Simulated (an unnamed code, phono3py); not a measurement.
# Heat carried by phonons in TePb (Fm-3m)

How well does the lattice of TePb conduct heat?

What experiment has found for this phase:
- thermal conductivity 2.4 W/m/K near room temperature (given in “Ultralow thermal conductivity from transverse acoustic phonon suppression in distorted crystalline \alpha-MgAgSb”, 2020, arxiv:2001.07070)
- thermal conductivity 2.4 W/m/K near room temperature (given in “Ultralow thermal conductivity from transverse acoustic phonon suppression in distorted crystalline α-MgAgSb”, 2020, pmc:7029039)

Main program and level: unnamed code; DFT LDA, scalar-relativistic, plane waves, PAW.

**Measured values to reproduce.**

“Correlated local dipoles in PbTe” (2017, arxiv:1709.02863) reports for PbTe, rocksalt, by single-crystal x-ray diffraction (melt-grown single-crystal fragment, about 42 um across, 125 K): lattice constant a (cubic lattice constant a at 125 K) 6.4397 ± 0.0001 Å.

For PbTe, rock salt (bulk crystal, 5 K), “Lattice Properties of PbX (X = S, Se, Te): Experimental Studies and ab initio Calculations Including Spin-Orbit Effects” (2008, arxiv:0808.3152) quotes earlier work: infrared mode (TO at Gamma) 18 cm⁻¹ [soft, strongly anharmonic mode near a ferroelectric instability].

## (1) Set-up

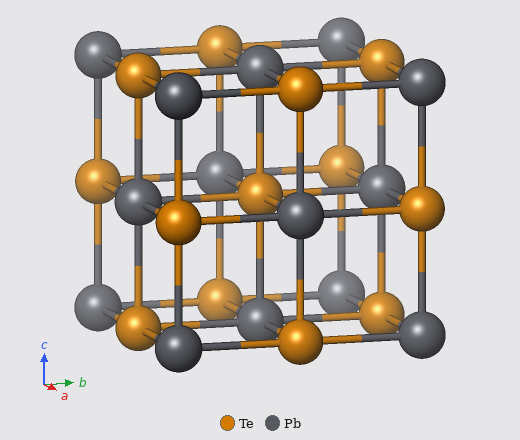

The starting structure, seen slightly off an axis (tellurium orange, lead dark grey). This picture shows the conventional cell, with its axes. Some periodic images of atoms are drawn too.

## (2) Probe on a coarse mesh

A cheap single point shows whether the cell is a metal or an insulator and how far it is from rest; that sets the k-mesh and the occupations of what follows.

Input file input.yaml:

```yaml
crystal:
  lattice:
    - [0.0, 3.231, 3.231]
    - [3.231, 0.0, 3.231]
    - [3.231, 3.231, 0.0]
  atoms:
    - { symbol: Te, position: [0.5, 0.5, 0.5] }
    - { symbol: Pb, position: [0.0, 0.0, 0.0] }
kpoints:
  mp_grid: { grid: [6, 6, 6] }
hamiltonian:
  xc: lda
scf:
  occupations: { method: gaussian, width: 0.1 }
output:
  forces: true
  stress: true
  eigenvalues: true
```

Launch:

```bash
$ dft run input.yaml --threads 4 --pin off --max-ram 16384MiB --backend cpu --events-out ev --progress --plain --runs-dir out
```

Numbers of over 12 decimals in the logs are rounded to 6 here.

Log:

```text
Engine: dft, aarch64-unknown-linux-gnu
Pseudopotentials: kind: paw
Pseudopotential: Te, paw, valence charge 16, recommended cutoff 420 eV (normal), Te.paw
Pseudopotential: Pb, paw, valence charge 14, recommended cutoff 420 eV (normal), Pb.paw
Functional definition: SPW92
  exchange = slater_x
  correlation = pw_c
Crystal: 2 atoms, lattice volume = 67.459 Å³
Basis set: ecut = 420 eV, 1363 PW (Γ)
Bands: 19, of which v1, the nominal top of the filled ones, is band 15 counted from 1 (14 counted from 0)
Symmetry: 48 space group operations
Space group: Fm-3m (ITA 225), of the structure as read, at distance tolerance 4.1e-5 Å
k-points: 16 of 216
Non-local potential: Te, projectors of the file, l = 0: 2, l = 1: 2, l = 2: 2, l = 3: 2
Non-local potential: Pb, projectors of the file, l = 0: 2, l = 1: 2, l = 2: 2, l = 3: 2
PAW form: soft (Blöchl's): semilocal exchange-correlation on the pseudo side does not see the compensation charge
PAW frozen core: Te, regenerated for the run's functional, and the local potential with it (the file was generated under x = pbe(κ = 0.804, μ = 0.219515), c = pbe(β = 0.066725))
PAW frozen core: Pb, regenerated for the run's functional, and the local potential with it (the file was generated under x = pbe(κ = 0.804, μ = 0.219515), c = pbe(β = 0.066725))
PAW one-centre angular grid: Te, 590 points (default); XC on 64 Gauss nodes
PAW one-centre angular grid: Pb, 590 points (default); XC on 64 Gauss nodes
Initial density: superposition of atomic densities (neutral atoms: chi_scale 0, normalization atom), corrected by the library's trained network
Initial wavefunctions: pseudopotential atomic-orbital guess
Functional: x = slater, c = lda
SCF iter   1: F=—  HF=-18430.260848 eV  |F-HF|=—  |Δ(HF+E_count)|=         —  Δρ=4.29e-3  dr2=7.12e-3  ethr=1.77e-3  ⟨swp⟩=6.4  Hψ=1555  notcnv=0
preconditioner: auto → none  [insulator: Δε(μ)=0.638 eV  Ē_g=14.622 eV  σ=0.100 eV  W_gap=1.00  n_scr=14 (ndim 8)  ℏωp=20.2 eV  f_vac=0.014  D(μ)=0.00/eV (n_scr^D=0)  ε∞_Penn≈2.9]
SCF iter   2: F=—  HF=-18430.256445 eV  |F-HF|=—  |Δ(HF+E_count)|=   4.40e-3  Δρ=1.80e-3  dr2=1.05e-3  ethr=2.37e-5  ⟨swp⟩=2.4  Hψ=653  notcnv=0
SCF iter   3: F=—  HF=-18430.256298 eV  |F-HF|=—  |Δ(HF+E_count)|=   1.47e-4  Δρ=4.61e-4  dr2=2.89e-4  ethr=3.51e-6  ⟨swp⟩=2.0  Hψ=459  notcnv=0
SCF iter   4: F=—  HF=-18430.256212 eV  |F-HF|=—  |Δ(HF+E_count)|=   8.60e-5  Δρ=1.47e-4  dr2=9.35e-6  ethr=9.63e-7  ⟨swp⟩=2.6  Hψ=438  notcnv=0
SCF iter   5: F=—  HF=-18430.256212 eV  |F-HF|=—  |Δ(HF+E_count)|=   8.07e-8  Δρ=2.70e-5  dr2=5.26e-7  ethr=3.12e-8  ⟨swp⟩=2.2  Hψ=538  notcnv=0
SCF iter   6: F=-18430.256212 eV  HF=-18430.256212 eV  |F-HF|=2.87e-9  |Δ(HF+E_count)|=   2.63e-7  Δρ=5.65e-6  dr2=1.40e-8  ethr=3.33e-10  ⟨swp⟩=6.8  Hψ=1568  notcnv=0
SCF 1 converged in 6 iterations: F = -18430.256212 eV  dr2 = 1.40e-8
  greatest PAW one-centre occupation: 0.999 electrons in one spin orbital (limit 2), on the Te atom at site 0 (counted from 0), in its partial waves of l = 2
SCF converged after 6 iterations
Free energy (F): -18430.256212 eV
Harris-Foulkes:  -18430.256212 eV  (|F-HF|=2.87e-9)
Internal energy: -18430.256212 eV  (E = F + TS)
E sigma→0 (E₀):  -18430.256212 eV
Entropy (-TS):   -0.000000 eV (-0.000 meV/atom)
Fermi energy:    8.665903 eV
--- Per-component energies (eV) ---
  E_band       = -325.088997
  E_kinetic    = 469.893347
  E_local      = -2396.483392  (includes V_loc(G=0)·N_el)
  E_nonlocal   = 49.370918
  E_hartree    = 1253.895264
  E_xc         = -343.347817
  E_vxc        = -238.748462  (∫ρ·V_xc dr)
  E_paw        = -14611.266154  (= ΣΔE_a)
  E_vpaw       = -716.911447  (= ΣTr[D̂ρ^β])
  E_aug_tail   = -0.000162  (compensation charges beyond the density's cutoff)
  E_ewald      = -2852.919164
  E_core_change = 0.600948  (= ΣΔE_core)
  E_smearing   = -0.000000  (= −TS)
  E_closure    = -0.000000  (closes the sum)
  Σ components = -18430.256212   (vs F -18430.256212, Δ=0.00e0)
--- Forces (eV/Å), atoms counted from 1 ---
  atom   1  Te     0.00000000    -0.00000000     0.00000000
  atom   2  Pb    -0.00000000     0.00000000     0.00000000
  max |Σ_I F_I| component: 3.48e-29 eV/Å
--- Stress (GPa, compression-positive) ---
       -1.704086       0.000000       0.000000
        0.000000      -1.704086       0.000000
       -0.000000       0.000000      -1.704086
  P = ⅓ Tr σ = -1.7041 GPa (-17.041 kbar)
--- Band table (eV; the first three rows and the last of 16) ---
  k-point 0: bands = [... 11 lower, 2.6170, 7.0241, 7.0241, 7.0241, 12.3500, 12.3500, 12.3500, 14.2035]
  k-point 1: bands = [... 11 lower, 1.9134, 7.0979, 7.0979, 7.3922, 11.1759, 11.4400, 11.4400, 14.0058]
  k-point 2: bands = [... 11 lower, 0.5461, 7.3190, 7.3190, 7.9499, 9.7353, 10.1597, 10.1597, 14.9261]
  k-point 15: bands = [... 11 lower, 0.4422, 4.1931, 5.0167, 7.1012, 11.0900, 12.6732, 14.2728, 14.3140]
```

The job ended after 0.56 s (4 threads of Arm Neoverse V1, shared host; peak memory 0.33 GiB).

This step gave:

```yaml
pressure: -1.704 GPa
volume_per_atom: 33.73 Å³
gap_on_the_k_mesh: 0.6505 eV
```

The start is under -1.7 GPa at this level and looks like an insulator or semiconductor on this mesh.

## (3) Relaxation

The vibrations must be taken about the equilibrium of this functional, not about the starting cell, so the structure is relaxed.

input.yaml, the sections that differ from step 2:

```yaml
kpoints:
  mp_grid: { grid: [8, 8, 8] }
scf:
  occupations: { method: gaussian, width: 0.02 }
output:
  forces: true
  stress: true
  eigenvalues: true
  write_density: true
  write_potential: true
  elf: true
  volumetric_format: npy
relax:
  adjacent_minimum: "off"
  f_tol: 0.005
  max_steps: 80
  cell: { stress_tol: 0.05 }
# crystal, hamiltonian: as in step 2
```

Log:

```text
[...]
Crystal: 2 atoms, lattice volume = 67.459 Å³
Basis set: ecut = 420 eV, 1363 PW (Γ)
Bands: 19, of which v1, the nominal top of the filled ones, is band 15 counted from 1 (14 counted from 0)
Symmetry: 48 space group operations
[...]
k-points: 29 of 512
[...]
SCF iter   1: F=—  HF=-18430.259918 eV  |F-HF|=—  |Δ(HF+E_count)|=         —  Δρ=4.28e-3  dr2=7.18e-3  ethr=1.77e-3  ⟨swp⟩=6.8  Hψ=2900  notcnv=0
[...]
SCF iter   6: F=-18430.255074 eV  HF=-18430.255074 eV  |F-HF|=1.48e-9  |Δ(HF+E_count)|=   4.34e-7  Δρ=5.73e-6  dr2=1.61e-8  ethr=3.33e-10  ⟨swp⟩=11.2  Hψ=4497  notcnv=0
SCF 1 converged in 6 iterations: F = -18430.255074 eV  dr2 = 1.61e-8
[...]
relax step   1: F+E_penalty+E_count = -18430.25507392 eV  Δ(F+E_penalty+E_count) = +0.000e0 eV  max|allowed force component| = 1.795e-29 eV/Å  Δτ_max = 0.0000 Å  P = -1.708 GPa  Ω = 67.459 Å³  (6 SCF iters, dr2 threshold 1.00e-7 eV, accepted)
Crystal: 2 atoms, lattice volume = 64.072 Å³
Basis set: ecut = 420 eV, 1243 PW (Γ)
[...]
iter 1 solved again at ethr=2.36e-6 eV; its pass at ethr=3.10e-3 eV (dr2=7.09e-4 eV) is discarded
[...]
SCF iter   6: F=-18430.267776 eV  HF=-18430.267776 eV  |F-HF|=3.64e-12  |Δ(HF+E_count)|=  3.38e-10  Δρ=1.88e-7  dr2=1.68e-11  ethr=7.39e-12  ⟨swp⟩=5.9  Hψ=3149  notcnv=0
SCF 2 converged in 6 iterations: F = -18430.267776 eV  dr2 = 1.68e-11
relax step   2: F+E_penalty+E_count = -18430.26777614 eV  Δ(F+E_penalty+E_count) = -1.270e-2 eV  max|allowed force component| = 1.170e-29 eV/Å  Δτ_max = 0.0000 Å  P = +0.677 GPa  Ω = 64.072 Å³  energy of the carried Pulay correction = +5.766e-4 eV  (6 SCF iters, dr2 threshold 2.00e-7 eV, accepted)
Crystal: 2 atoms, lattice volume = 64.998 Å³
[...]
SCF iter   3: F=-18430.269409 eV  HF=-18430.269409 eV  |F-HF|=2.30e-8  |Δ(HF+E_count)|=   9.22e-7  Δρ=1.46e-5  dr2=7.80e-8  ethr=6.67e-10  ⟨swp⟩=9.1  Hψ=4233  notcnv=0
SCF 3 converged in 3 iterations: F = -18430.269409 eV  dr2 = 7.80e-8
relax step   3: F+E_penalty+E_count = -18430.26940921 eV  Δ(F+E_penalty+E_count) = -1.633e-3 eV  max|allowed force component| = 2.087e-30 eV/Å  Δτ_max = 0.0000 Å  P = -0.045 GPa  Ω = 64.998 Å³  energy of the carried Pulay correction = +4.140e-4 eV  (3 SCF iters, dr2 threshold 2.00e-7 eV, accepted)
[...]
SCF iter   6: F=-18430.269012 eV  HF=-18430.269012 eV  |F-HF|=7.28e-12  |Δ(HF+E_count)|=  7.28e-12  Δρ=9.27e-9  dr2=2.71e-14  ethr=1.00e-12  ⟨swp⟩=5.0  Hψ=2448  notcnv=0
SCF 4 converged in 6 iterations: F = -18430.269012 eV  dr2 = 2.71e-14
relax step   4: F+E_penalty+E_count = -18430.26901199 eV  Δ(F+E_penalty+E_count) = +3.972e-4 eV  max|allowed force component| = 6.820e-30 eV/Å  Δτ_max = 0.0000 Å  P = -0.048 GPa  Ω = 64.998 Å³  stress off target by 4.83e-2 GPa  SCF on the basis re-selected at this cell (its energy is not comparable with the rows above)  (6 SCF iters)
basis re-selected at this cell: Δ(F+E_penalty+E_count) = +3.972e-4 eV, ΔP = -0.003 GPa vs the last step (what re-selecting the basis moved, of the pressure what is left beyond the Pulay correction that the steps carried, after the strain that the cell walked since its last selection, with what the two solves' SCF thresholds leave and, on support functions, any second-order correction that the steps lacked; it is no m [...]
SCF converged after 6 iterations
Free energy (F): -18430.269012 eV
[...]
Internal energy: -18430.269012 eV  (E = F + TS)
E sigma→0 (E₀):  -18430.269012 eV
Fermi energy:    9.240290 eV
[...]
--- Stress (GPa, compression-positive) ---
       -0.048272      -0.000000      -0.000000
       -0.000000      -0.048272      -0.000000
       -0.000000      -0.000000      -0.048272
  P = ⅓ Tr σ = -0.0483 GPa (-0.483 kbar)
--- Band table (eV; the first three rows and the last of 29) ---
  k-point 0: bands = [... 11 lower, 3.3158, 7.4838, 7.4838, 7.4838, 12.9954, 12.9954, 12.9954, 14.7262]
  k-point 1: bands = [... 11 lower, 2.8382, 7.5269, 7.5269, 7.7565, 12.1946, 12.3838, 12.3838, 14.5104]
  k-point 2: bands = [... 11 lower, 1.7848, 7.6612, 7.6612, 8.2417, 10.9841, 11.3225, 11.3225, 14.8211]
  k-point 28: bands = [... 11 lower, 0.7504, 4.9109, 4.9109, 8.5622, 10.5154, 14.1512, 14.1512, 15.8469]
--- Relaxed structure (3 steps of the walk, 3 accepted, 1 SCFs on fresh bases) ---
  F+E_penalty+E_count = -18430.26901199 eV   max|allowed force component| = 6.820e-30 eV/Å   (the final SCF, on the basis selected at the relaxed cell)
  cell:  # Å, volume = 64.9980 Å³
    - [0, 3.191220, 3.191220]
    - [3.191220, 0, 3.191220]
    - [3.191220, 3.191220, 0]
  atoms:
    - { symbol: Te, position: [0.5, 0.5, 0.5] }
    - { symbol: Pb, position: [0, 0, 0] }
```

It took 3 s on 4 threads; peak memory 0.38 GiB; 11 s of CPU time.

The steps of the relaxation:

```tsv
step	energy less that of the first step (eV)	largest force component (eV/Å)	pressure (GPa)	volume (Å³)
1	0.0000	0.0000	-1.71	67.46
2	-0.0127	0.0000	0.68	64.07
3	-0.0143	0.0000	-0.05	65.00
4*	-0.0139	0.0000	-0.05	65.00
```

Relaxation steps marked * repeat the geometry before them on a plane-wave basis chosen anew for their cell, so energy and pressure can jump there.

The run keeps the 48 symmetry operations that it works with, so distortions that break them were not tested.

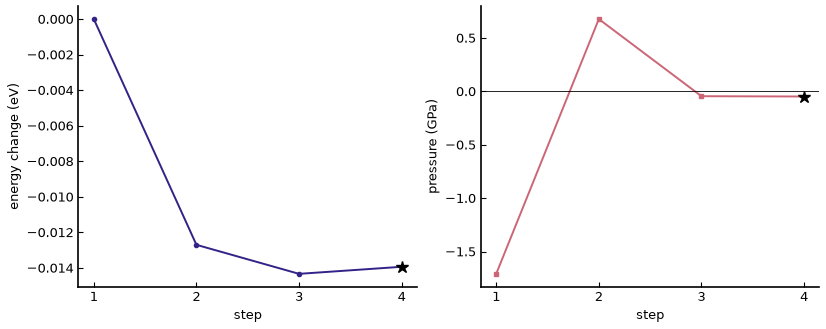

Energy and pressure along the relaxation. Stars mark steps on a basis chosen anew.

```tsv
conventional cell, symmetrised	before	after	change
a (Å)	6.462	6.382	-1.2 %
b (Å)	6.462	6.382	-1.2 %
c (Å)	6.462	6.382	-1.2 %
volume (Å³/atom)	33.73	32.50	-3.6 %
```

Final coordinates:

```cif
data_structure
_symmetry_space_group_name_H-M 'P 1'
_symmetry_Int_Tables_number 1
_cell_length_a 4.5131
_cell_length_b 4.5131
_cell_length_c 4.5131
_cell_angle_alpha 60.000
_cell_angle_beta 60.000
_cell_angle_gamma 60.000
_cell_volume 65.00
loop_
_atom_site_label
_atom_site_type_symbol
_atom_site_fract_x
_atom_site_fract_y
_atom_site_fract_z
_atom_site_occupancy
Te1 Te 0.50000 0.50000 0.50000 1
Pb2 Pb 0.00000 0.00000 0.00000 1
```

This step gave:

- pressure: -0.04827 GPa
- gap on the k-mesh: 0.5721 eV
- volume per atom: 32.50 Å³

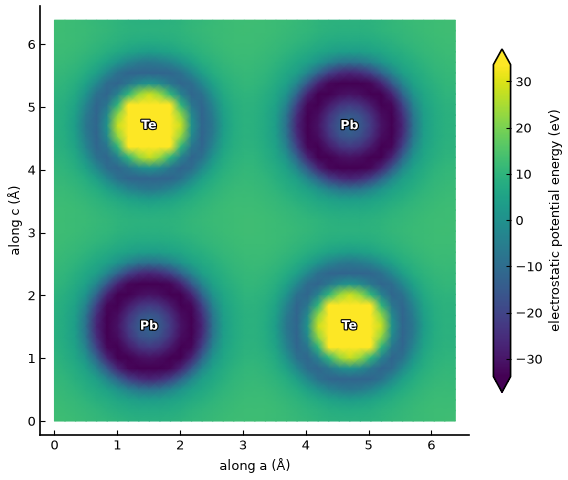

Electrostatic potential energy in the ac plane of the conventional cell at fractional y = 0.000, with atoms of Te and Pb within 0.2 Å of it. With pseudopotentials it is smooth inside the atoms' cores, unlike the true potential. The map starts off the cell's origin, so that atoms lie inside it.

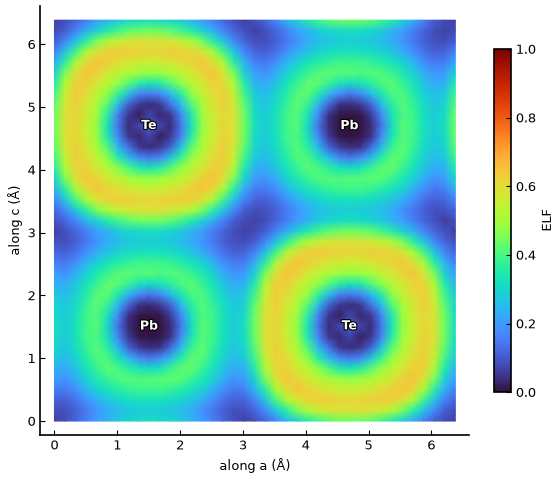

ELF in the ac plane of the conventional cell at fractional y = 0.000, with atoms of Te and Pb within 0.2 Å of it. It is the smooth field of the valence electrons, not physical close to the nuclei. The map starts off the cell's origin, so that atoms lie inside it.

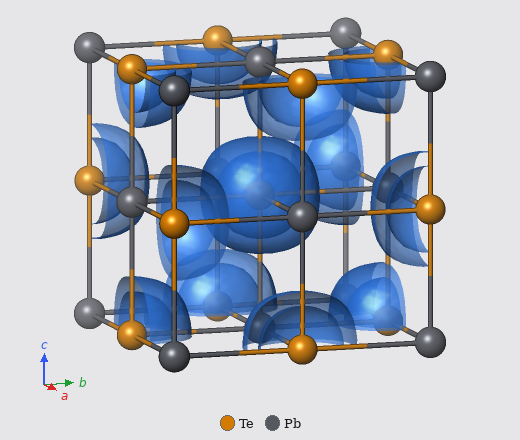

Surface of ELF = 0.57.

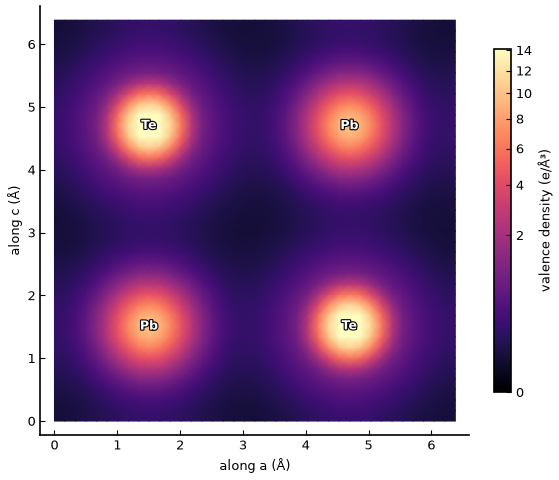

Valence density in the ac plane of the conventional cell at fractional y = 0.000, with atoms of Te and Pb within 0.2 Å of it. It is the smooth field of the valence electrons, not physical close to the nuclei. The map starts off the cell's origin, so that atoms lie inside it. The colour scale is stretched toward low values.

The relaxation ends with a pressure of -0.05 GPa.

## (4) A second relaxation

The relaxation is run once more from where the first one ended, as the script does after a large change of volume or of the gap, with mesh and occupations reviewed.

input.yaml, the sections that differ from step 3:

```yaml
crystal:
  lattice:
    - [0.0, 3.1912201648, 3.1912201648]
    - [3.1912201648, 0.0, 3.1912201648]
    - [3.1912201648, 3.1912201648, 0.0]
  atoms:
    - { symbol: Te, position: [0.5, 0.5, 0.5] }
    - { symbol: Pb, position: [0.0, 0.0, 0.0] }
kpoints:
  mp_grid: { grid: [10, 10, 10] }
output:
  forces: true
  stress: true
  eigenvalues: true
# hamiltonian, scf, relax: as in step 3
```

Log:

```text
[...]
Crystal: 2 atoms, lattice volume = 64.998 Å³
Basis set: ecut = 420 eV, 1243 PW (Γ)
Bands: 19, of which v1, the nominal top of the filled ones, is band 15 counted from 1 (14 counted from 0)
Symmetry: 48 space group operations
[...]
k-points: 47 of 1000
[...]
k-point 46: bands = [... 11 lower, 0.8385, 4.6749, 5.2043, 8.1324, 11.0814, 13.5924, 14.7176, 15.3545]
--- Relaxed structure (2 steps of the walk, 2 accepted, 1 SCFs on fresh bases) ---
[...]
cell:  # Å, volume = 64.8846 Å³
    - [0, 3.189363, 3.189363]
    - [3.189363, 0, 3.189363]
    - [3.189363, 3.189363, 0]
  atoms:
    - { symbol: Te, position: [0.5, 0.5, 0.5] }
    - { symbol: Pb, position: [0, 0, 0] }
[key lines of the parts left out:]
SCF converged after 8 iterations
Free energy (F): -18430.269311 eV
Fermi energy:    9.267858 eV
P = ⅓ Tr σ = 0.0259 GPa (0.259 kbar)
```

Run time: 3.2 s. Hardware: 4 threads; peak memory 0.4 GiB.

Little changed from the start: no atom moved by 0.005 Å and no cell edge by 0.1 %.

This step gave:

| Property | Result |
| --- | --- |
| pressure | 0.02585 GPa |
| gap on the k-mesh | 0.5684 eV |
| volume per atom | 32.44 Å³ |

## (5) Relaxing to small residual forces and stress

The thresholds are tightened for a last relaxation ahead of the phonons, and where mesh or smearing change with them the cell follows.

input.yaml, the sections that differ from step 4:

```yaml
crystal:
  lattice:
    - [0.0, 3.1893632673, 3.1893632673]
    - [3.1893632673, 0.0, 3.1893632673]
    - [3.1893632673, 3.1893632673, 0.0]
  atoms:
    - { symbol: Te, position: [0.5, 0.5, 0.5] }
    - { symbol: Pb, position: [0.0, 0.0, 0.0] }
scf:
  occupations: { method: fixed }
relax:
  adjacent_minimum: "off"
  f_tol: 0.001
  max_steps: 60
  cell: { stress_tol: 0.01 }
# kpoints, hamiltonian, output: as in step 4
```

Log:

```text
[...]
Crystal: 2 atoms, lattice volume = 64.885 Å³
Basis set: ecut = 420 eV, 1243 PW (Γ)
Bands: 19, of which v1, the nominal top of the filled ones, is band 15 counted from 1 (14 counted from 0)
Symmetry: 48 space group operations
[...]
k-points: 47 of 1000
[...]
k-point 46: bands = [... 11 lower, 0.8317, 4.6701, 5.1993, 8.1248, 11.0727, 13.5846, 14.7079, 15.3439]
--- Relaxed structure (3 steps of the walk, 3 accepted, 1 SCFs on fresh bases) ---
[...]
cell:  # Å, volume = 64.9190 Å³
    - [0, 3.189925, 3.189925]
    - [3.189925, 0, 3.189925]
    - [3.189925, 3.189925, 0]
  atoms:
    - { symbol: Te, position: [0.5, 0.5, 0.5] }
    - { symbol: Pb, position: [0, 0, 0] }
[key lines of the parts left out:]
SCF converged after 5 iterations
Free energy (F): -18430.269318 eV
Fermi energy:    8.974700 eV
P = ⅓ Tr σ = 0.0001 GPa (0.001 kbar)
```

It took 3.7 s on 4 threads; peak memory 0.4 GiB; 13 s of CPU time.

Little changed from the start: no atom moved by 0.005 Å and no cell edge by 0.1 %.

Numbers from this step:

* pressure: 7.55e-5 GPa
* gap on the k-mesh: 0.5696 eV
* volume per atom: 32.46 Å³

The residual pressure is 7.5e-5 GPa, small enough for phonons.

(Part 1 of 3 ends here.)

[Logs are printed without paths, hosts, clocks, repeated set-up lines and the standing remarks that a program may print on its own settings, such as how far it seeks lower states.]

[Hosts, paths, dates, database ids (printed as entryN), source tags and the programs' standing remarks are cut or masked in the printed files.]

[A step with changed settings may run another functional than the one named; its input shows which.]
